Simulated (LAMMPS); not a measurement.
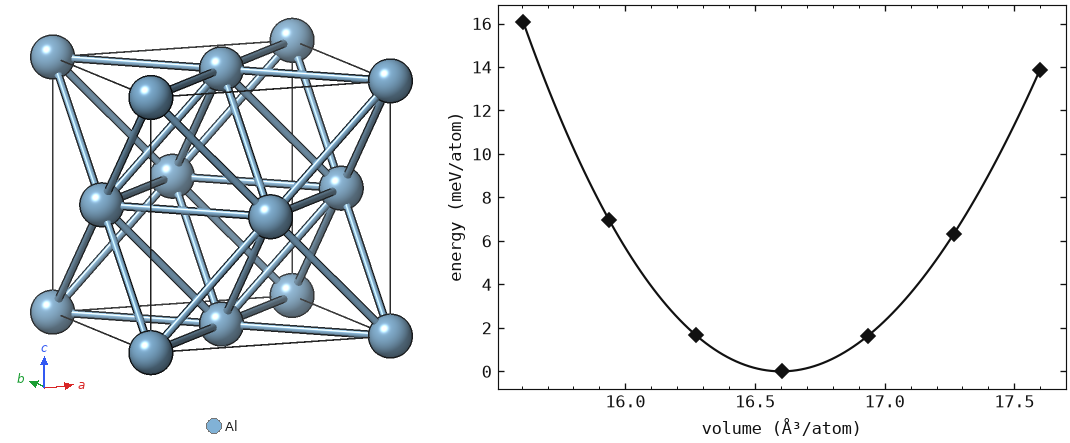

Calculation (LAMMPS 22 Jul 2025 update 4): interatomic potential or force field; energies at scaled volumes of the given cell, shape and fractions fixed unless a setting frees them, counted from the fit's minimum, third-order Birch-Murnaghan fit.

- method: analytic-bond-order
- potentials: AlCuH.bop.table

Cell as given: a = 2.864 Å, b = 2.864 Å, c = 2.864 Å, α = 60.00°, β = 60.00°, γ = 60.00°; 1 atom.

Caption: Energy against volume for Al, space group Fm-3m (No. 225). The conventional cell is drawn beside the plot.

A third-order Birch–Murnaghan fit gives V0 = 16.60 Å³/atom, B0 = 79.9 GPa. The energy is 16.06 meV/atom at volume 15.61 Å³/atom and 13.85 meV/atom at 17.60 Å³/atom; the lowest computed point is at volume 16.60 Å³/atom (0.00 meV/atom), and no other minimum shows.

The LAMMPS run behind this took 0.17 s of wall time on one thread of Arm Neoverse V1. Launch command: `lmp -in in.lammps -log none -nocite`. The host was shared with other jobs, which can slow a run.
